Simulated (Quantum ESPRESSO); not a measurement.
# KF: density of states by element and shell

Carobbiite (KF) in the cubic space group Fm3̄m; a = 5.344 Å. An LDA calculation by Quantum ESPRESSO (a plane-wave cutoff of 544 eV and 10 × 10 × 10 k-points). The curves are smoothed (Gaussian, σ = 0.1 eV). Zero is the top of the valence band.

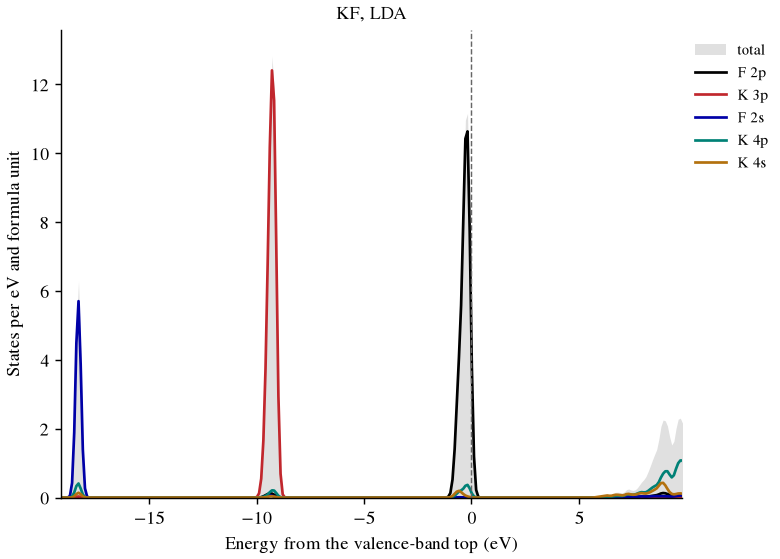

The uppermost 1 eV of the filled states is nearly all F 2p (94 %). A gap of 5.8 eV follows; the lowest empty states (up to 1.5 eV above the edge) are a mix of K 4s (54 %), K 4p (28 %) and F 2s (12 %). The highest peak of filled states in the plot, at about −9.3 eV, is nearly all K 3p (97 %).

LDA as a rule gives too small a gap.

Measured cost of this study's runs, whether or not they are used above (LDA, KF, 2 atoms, k-mesh 10×10×10, cutoff 544.2 eV), all on 4 MPI ranks of Intel Xeon Platinum 8559C (Emerald Rapids), shared host:

| program | run | wall time |
| --- | --- | --- |
| Quantum ESPRESSO's pw.x | SCF | 4.1 s |
| Quantum ESPRESSO's projwfc.x | projections | 1.3 s |

Each time is that of one step. Some steps read the files of earlier runs, which need not all be listed here.

[This study's Quantum ESPRESSO runs used version 7.5.]
